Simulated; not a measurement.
System: GdSi2Ni, space group Cmcm.

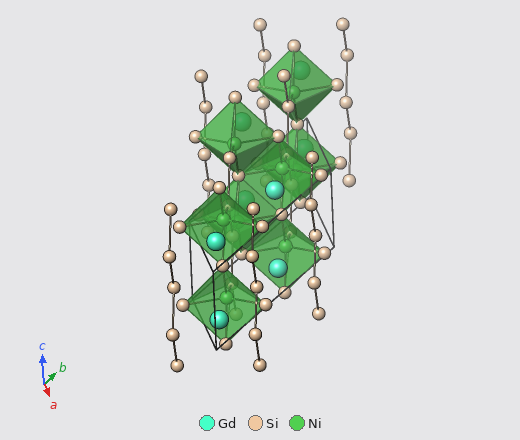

The structure (gadolinium teal, silicon light orange, nickel green). 1×1×2 cells are drawn. Some periodic images of atoms are drawn too.

It takes space group Cmcm (No. 63, orthorhombic). The conventional cell has a = 4.037 Å, b = 16.333 Å, c = 3.976 Å, α = 90.00°, β = 90.00°, γ = 90.00°. Gd has 10 Si at 3.03 to 3.14 Å and 4 Ni at 3.07 Å nearest. Nearest to Si lie 1 Ni at 2.26 Å and 2 Si at 2.39 Å and 6 Gd at 3.03 to 3.14 Å. Si has 4 Ni at 2.30 to 2.32 Å and 4 Si at 2.83 Å and 4 Gd at 3.07 to 3.10 Å nearest. Nearest to Ni lie 5 Si at 2.26 to 2.32 Å and 4 Gd at 3.07 Å. Farther neighbours are not listed.

```yaml
crystal:
  lattice:
    - [2.01829, -8.16641, 0.00000]
    - [4.03658, 16.33282, 0.00000]
    - [0.00000, 0.00000, 3.97649]
  atoms:
    - { symbol: Gd, position: [0.89364, 0.05318, 0.25000] }
    - { symbol: Gd, position: [0.89364, 0.55318, 0.25000] }
    - { symbol: Gd, position: [0.10636, 0.44682, 0.75000] }
    - { symbol: Gd, position: [0.10636, 0.94682, 0.75000] }
    - { symbol: Si, position: [0.54065, 0.22968, 0.25000] }
    - { symbol: Si, position: [0.54065, 0.72968, 0.25000] }
    - { symbol: Si, position: [0.45935, 0.27032, 0.75000] }
    - { symbol: Si, position: [0.45935, 0.77032, 0.75000] }
    - { symbol: Si, position: [0.24980, 0.37510, 0.25000] }
    - { symbol: Si, position: [0.24980, 0.87510, 0.25000] }
    - { symbol: Si, position: [0.75020, 0.12490, 0.75000] }
    - { symbol: Si, position: [0.75020, 0.62490, 0.75000] }
    - { symbol: Ni, position: [0.67927, 0.16037, 0.25000] }
    - { symbol: Ni, position: [0.67927, 0.66037, 0.25000] }
    - { symbol: Ni, position: [0.32073, 0.33963, 0.75000] }
    - { symbol: Ni, position: [0.32073, 0.83963, 0.75000] }
```

Computed with an electronic-structure code: PBEsol with U = 6 eV on Gd f; plane-wave spin-polarised DFT, collinear, default PAW files, self-consistent single point. Run with cutoff 420 eV, 10×5×8 k-mesh, Fermi-Dirac occupations, smearing width 0.1 eV, search for lower states off, initial order antiferro q=(0,1/2,0) +--++-+-, supercell matrix ([1, 0, 0], [0, 2, 0], [0, 0, 1]), start orbitals atoms, PAW set soft 2, starting moments on Gd and Ni, summing to 0 μB. Functional: PBEsol with U = 6 eV on Gd f. The cell is a computed entry of a database, at its computed volume; whether it is the phase that this substance takes at low temperature was not checked, so the results belong to this structure alone. The program's own search for lower states was off in the run that this rests on. The 4f shell is half filled, so it carries no orbital moment to first order.

**Question.** Give the site moment at this level of theory.

By Hund's rule a half-filled 4f shell holds seven parallel spins, so Gd carries about 7 μB. Opposed moments of equal size cancel, so the cell has no net moment. Symmetry leaves 4 kinds of site among the 16 atoms, and equivalent atoms carry values of equal size. Of the site moment by atom, the largest in size is 7.07 μB, on Gd1.

Site moment by atom:

| atom | site moment (μB) |
| --- | --- |
| Gd1 | 7.07 |
| Gd2 | -7.07 |
| Gd3 | -7.07 |
| Gd4 | 7.07 |
| Si5 | 0.00 |
| Si6 | 0.00 |
| Si7 | 0.00 |
| Si8 | 0.00 |
| Si9 | 0.01 |
| Si10 | -0.01 |
| Si11 | -0.01 |
| Si12 | 0.01 |
| Ni13 | -0.01 |
| Ni14 | 0.01 |
| Ni15 | 0.01 |
| Ni16 | -0.01 |

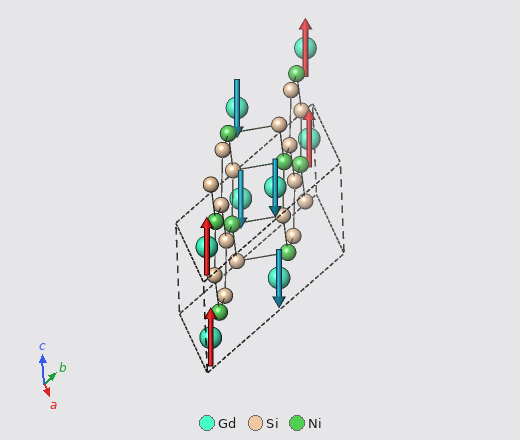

Site moment as arrows, the longest 7.07 μB. Up and down stand for the sign. Arrows give size and sign along the axis of quantisation, drawn up and down the page. The two directions have two colours. 1×1×2 cells are drawn.

Run time: 2.6 min on 8 threads of Arm Neoverse V1, shared host (SCF, PBEsol+U, spin-polarised, GdSi2Ni, 16 atoms, k-mesh 10×5×8, cutoff 420 eV).

[Logs and program files are shortened in this print: banners, set-up blocks, solver, clock and traceback lines can be left out without a mark of their own.]

[Logs are printed without paths, hosts, clocks, repeated set-up lines and the standing remarks that a program may print on its own settings, such as how far it seeks lower states.]

[Hosts, paths, dates, database ids (printed as entryN), source tags and the programs' standing remarks are cut or masked in the printed files.]

[Where a cell is said to come from a database of computed structures, the database is the Materials Project.]
